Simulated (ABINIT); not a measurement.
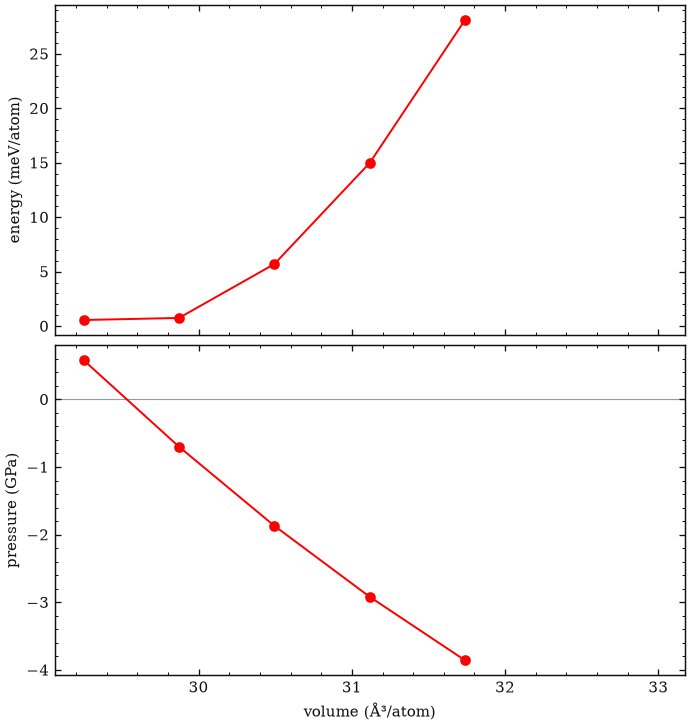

The picture above shows the energy and pressure against volume for Bi, space group Im-3m (No. 229).

The given structure:
```xyz
1
Lattice="-1.9814 1.9814 1.9814 1.9814 -1.9814 1.9814 1.9814 1.9814 -1.9814" Properties=species:S:1:pos:R:3 pbc="T T T"
Bi    0.0000    0.0000    0.0000
```

Calculation (ABINIT 10.8.3): plane-wave DFT, no spin polarisation; energies at scaled volumes of the given cell, shape and fractions fixed, counted from the fit's minimum, third-order Birch-Murnaghan fit. Level: SOGGA.

```
         setting                     value
          k mesh                     9×9×9
     occupations               Fermi–Dirac
  smearing width                   0.05 eV
      potentials          JTH PAW PBE v2.0
     wave cutoff                  598.7 eV
program settings  ecut fine grid 1197.3 eV
```

The points at volume 32.36 Å³/atom and 32.98 Å³/atom are left out of the plot. What values does the calculation give there?

| volume (Å³/atom) | energy (meV/atom) | pressure (GPa) |
| --- | --- | --- |
| 32.36 | 44.67 | −4.68 |
| 32.98 | 64.19 | −5.39 |

Caveats: pressures at fixed basis lie under the slope of the energies; spin-orbit coupling left out, heavy elements.

Run time: the SOGGA equation of state behind this took 1.7 min (wall time) on one thread of Arm Neoverse V1. The command was `abinit run.abi > log 2>&1`. The host was shared with other jobs.
